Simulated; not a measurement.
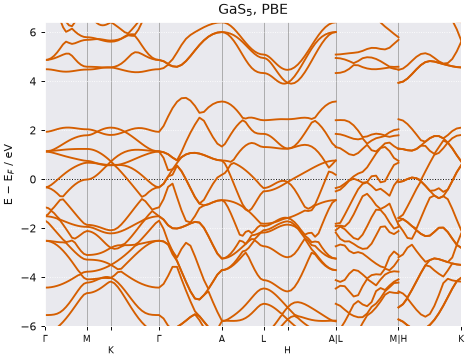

Band structure. Energies are counted from the Fermi level.

> What lattice type does the k path imply?

A hexagonal (primitive) lattice: the path Γ–M–K–Γ–A–L–H–A|L–M|H–K runs through the special points of its Brillouin zone.

System: GaS₅, space group P-62m, 6 atoms in the cell.

```yaml
crystal:
  lattice:
    - [5.97378, 0.00000, 0.00000]
    - [-2.98689, 5.17345, 0.00000]
    - [0.00000, 0.00000, 3.43629]
  atoms:
    - { symbol: Ga, position: [0.00000, 0.00000, 0.50000] }
    - { symbol: S, position: [0.00000, 0.33352, 0.00000] }
    - { symbol: S, position: [0.66648, 0.66648, 0.00000] }
    - { symbol: S, position: [0.33352, 0.00000, 0.00000] }
    - { symbol: S, position: [0.66667, 0.33333, 0.50000] }
    - { symbol: S, position: [0.33333, 0.66667, 0.50000] }
```

Method: DFT PBE, scalar-relativistic, plane waves, PAW, no spin polarisation, 6×6×12 k mesh, 420 eV cutoff, Gaussian smearing of 0.1 eV.

> Is there a gap at the Fermi level?

A metal: 3 bands cross the Fermi level along this path.

> Which levels at L lie nearest to the Fermi level?

At L the nearest levels lie 0.36 eV below and 1.31 eV above the Fermi level.

The structure is an invented one, so it need not be a known or stable phase.

The PBE single point behind this (6 atoms in its input) took 3 min on one thread of Intel Xeon at 2.5 GHz (Skylake/Cascade Lake), with a peak memory of 0.57 GiB. Launch command: `dft run input.yaml --threads 1 --pin off --max-ram 2560MiB --backend cpu --events-out ev --progress --plain --runs-dir out`. The host was shared with other jobs. The program was a development build.
